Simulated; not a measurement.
# Effective band structure of HgCu2SnSe4, part 2 of 2

Aim: the bands of HgCu2SnSe4 unfolded onto the small cell's zone, to see what the superstructure does to them. Spin–orbit coupling is left out of the bands unless a step names it.

DFT, LDA, plane-wave PAW, default files, scalar-relativistic.

So far: The structure; Effective bands.

## (2) Effective bands (continued)

The broadened DOS, unweighted empty DOS has structure finer than the step of the table below, so its rows give means over 0.5 eV, whole bins alone (the curve runs from -0.925 to 4.78 eV). Peaks (eV: height): 2.88: 4.67.

The broadened DOS, unweighted empty DOS by E, zero at the Fermi level; means over each step:

```
E (eV)  broadened DOS, unweighted empty DOS (states/eV/cell)
  -0.5                                               0.00257
   0.0                                                 0.104
   0.5                                                 0.886
   1.0                                                  2.25
   1.5                                                  2.70
   2.0                                                  2.79
   2.5                                                  3.31
   3.0                                                  4.38
   3.5                                                  3.38
   4.0                                                  3.85
   4.5                                                  4.17
```

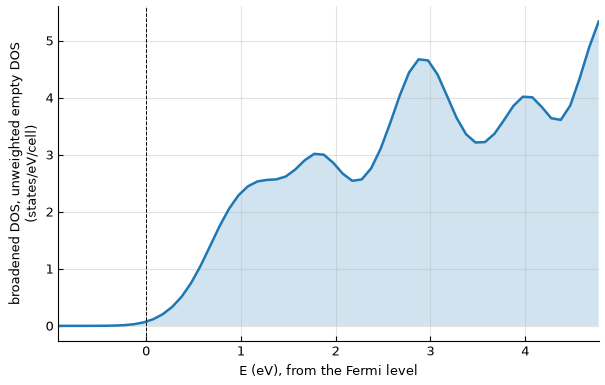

Broadened DOS, unweighted empty DOS, plotted against E.

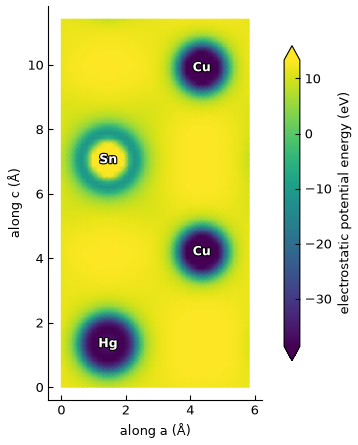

Electrostatic potential energy in the ac plane of the conventional cell at fractional y = 0.000, with atoms of Hg and Sn and Cu within 0.2 Å of it. With pseudopotentials it is smooth inside the atoms' cores, unlike the true potential. The map starts off the cell's origin, so that atoms lie inside it.

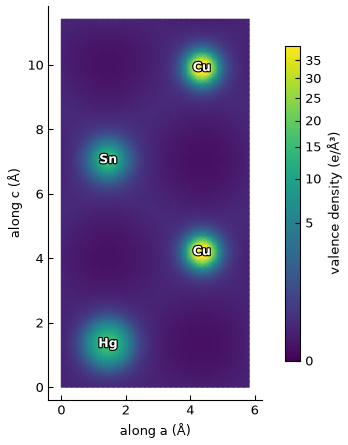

Valence density in the ac plane of the conventional cell at fractional y = 0.000, with atoms of Hg and Sn and Cu within 0.2 Å of it. It is the smooth field of the valence electrons, not physical close to the nuclei. The map starts off the cell's origin, so that atoms lie inside it. The colour scale is stretched toward low values.

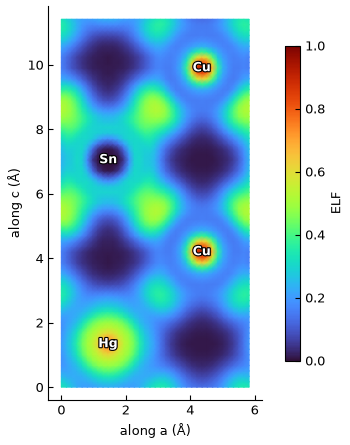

ELF in the ac plane of the conventional cell at fractional y = 0.000, with atoms of Hg and Sn and Cu within 0.2 Å of it. It is the smooth field of the valence electrons, not physical close to the nuclei. The map starts off the cell's origin, so that atoms lie inside it.

The spectra weight each projected shell by its atomic cross section (Dirac–Hartree–Slater) and angular factor, for unpolarised light with the analyser at 60° from the beam. Broadening, on top of any smearing of the DOS itself: a Gaussian of 0.35 eV and a Lorentzian of 0.1 eV plus 0.03 times the binding energy (full widths), Fermi edge at 300 K. Curves are cut 10 eV under the photon energy, above any shell that the free atom's threshold puts out of reach, or at the lower edge of the window: 11.2 eV at 21.2 eV, 23.6 eV at 150 eV, 23.6 eV at 600 eV, 23.6 eV at 1486.7 eV and 23.6 eV at 5414.7 eV. A star in tables and legends marks shells that hold the states left over by the projection (0.9 % of the filled ones), a stand-in for orbitals that the files don't project on. Dipole terms alone, which is rough above 3 keV; no background, satellites or final-state effects.

Share of each shell in the spectrum's area (%), by photon energy:

| shell | 21.2 eV | 150 eV | 600 eV | 1486.7 eV | 5414.7 eV |
| --- | --- | --- | --- | --- | --- |
| Hg 5d | 24.2 | 3.6 | 11.0 | 27.2 | 41.9 |
| Sn 5s | 0.0 | 0.3 | 0.5 | 0.8 | 2.2 |
| Sn 4d | 0.0 | 3.1 | 34.8 | 35.0 | 19.2 |
| Se 4s | 0.0 | 3.1 | 4.9 | 7.9 | 17.5 |
| Se 4p | 54.3 | 4.0 | 9.6 | 12.7 | 13.0 |
| Cu 3d | 19.7 | 85.5 | 38.4 | 14.8 | 3.0 |

Cross sections used, in Mb an electron:

```
shell  21.2 eV  150 eV  600 eV  1486.7 eV  5414.7 eV
Hg 5d      1.9   0.034  0.0094     0.0028     1.5e-4
Sn 5s   0.0091   0.020  0.0029     6.1e-4     5.4e-5
Sn 4d        -   0.036   0.029     0.0037     7.0e-5
Se 4s        -   0.040  0.0052     0.0011     8.1e-5
Se 4p      2.0   0.021  0.0041     6.9e-4     2.4e-5
Cu 3d     0.80    0.44   0.016     8.0e-4     5.5e-6
```

States with weight above 0.08 nearest the zero at Γ of the zone, within the window kept, -8.2 to 6.2 eV (levels that the program groups as degenerate share a row):

| E (eV) | weight, total |
| --- | --- |
| -3.25 | 0.43 |
| -2.55 | 0.49 |
| -2.16 | 0.50 |
| -2.13 | 0.49 |
| -0.65 | 0.80 |
| -0.03 | 1.54 |
| -0.02 | 0.76 |
| 1.86 | 0.10 |
| 2.93 | 0.15 |
| 3.43 | 0.79 |

States with weight above 0.08 nearest the zero at X of the zone, within the window kept, -8.2 to 6.2 eV (levels that the program groups as degenerate share a row):

```csv
E (eV),"weight, total"
-3.13,0.22
-2.43,0.43
-2.23,0.12
-2.23,0.27
-2.04,0.50
-1.88,0.27
-1.88,0.54
-1.39,0.49
1.25,0.44
1.85,0.85
```

States with weight above 0.08 nearest the zero at U of the zone, within the window kept, -8.2 to 6.2 eV (levels that the program groups as degenerate share a row):

```csv
E (eV),"weight, total"
-2.56,0.18
-2.12,0.40
-2.10,0.14
-2.05,0.46
-1.86,0.26
-1.82,0.20
-1.67,0.45
-1.33,0.44
1.75,0.55
2.76,0.17
```

States with weight above 0.08 nearest the zero at K of the zone, within the window kept, -8.2 to 6.2 eV (levels that the program groups as degenerate share a row):

| E (eV) | weight, total |
| --- | --- |
| -2.73 | 0.48 |
| -1.94 | 0.48 |
| -1.86 | 0.52 |
| -1.59 | 0.10 |
| -1.49 | 0.31 |
| -0.81 | 0.20 |
| -0.21 | 0.20 |
| 0.94 | 0.20 |
| 1.75 | 0.09 |
| 2.75 | 0.73 |

The DOS rests on a finite mesh, so a small value at the Fermi level is uncertain. At the Fermi level the DOS is 0.08 states/eV a cell, a small value.

## (3) Outcome

| Item | Value |
| --- | --- |
| least gap of the main run, on its meshes and path | under 0.05 eV or none |
| weight of the stored levels near the edges (6 eV each way at most) held by levels of under half a state | 70 %, in 25.8 levels a point |
| strongest listed peak within 13 eV of the zero, at 1486.7 eV | 7.0 eV binding, mostly Hg 5d |
| strongest listed peak within 13 eV of the zero, at 21.2 eV | 7.0 eV binding, mostly Hg 5d |
| Hg 5d centre of the filled part | -6.81 eV (10.0 states an atom) |

What this shows: In HgCu2SnSe4, 2 % of the unfolded weight of the stored levels near the edges (6 eV each way at most) lies in levels of weight 0.8 or more, which follow one band of the small cell, and 70 % in levels under 0.5; close or degenerate levels can share a band's weight without a visible splitting, and the cell has no clear gap on its mesh. At 21.2 eV the valence spectrum has its highest listed peaks within 10.8 eV at 0.7 eV (Se 4p), 1.9 eV (Cu 3d), 3.6 eV (Se 4p) and 7.0 eV (Hg 5d). At 1486.7 eV the valence spectrum has its highest listed peaks within 13 eV at 1.9 eV (Cu 3d) and 7.0 eV (Hg 5d). The shell named is the one with most of the intensity, cross sections included, not always the one with most states there. In the main run, from 1486.7 eV towards hard X-rays the Se 4s share grows by 10 points, as its cross section falls more slowly with photon energy than those of the shells it gains on. Semilocal functionals put filled localised shells such as Hg 5d too near the top of the filled states. Spin–orbit coupling is left out, which matters for the heavy atoms here. The cell isn't relaxed at this level (forces up to 0.68 eV/Å). The small cell is a construct: the lattice that results if the sites told apart by the superstructure are taken as alike. No such crystal need exist. Point labels of the unfolded spectra are those of the small cell's ideal zone; band tables of other cells use their own zones, and a strained cell shifts the points a little. In an ordered cell, fractional weights come from the new period, which folds the small cell's bands onto each other and mixes them.

The run (SCF, states at listed k-points, bands and DOS, LDA, Cu2SnHgSe4, 8 atoms, k-mesh 6×6×6, cutoff 420 eV, dense mesh 10×10×10) took 58 s on 4 threads of Intel Xeon Platinum 8488C (Sapphire Rapids), shared host.

[Logs are printed without paths, hosts, clocks, repeated set-up lines and the standing remarks that a program may print on its own settings, such as how far it seeks lower states.]

[Hosts, paths, dates, database ids (printed as entryN), source tags and the programs' standing remarks are cut or masked in the printed files.]

[Maps of the electrostatic potential energy from the program leave out the sawtooth potential of an applied field or a dipole correction, so their vacuum need not be flat; work functions include it.]
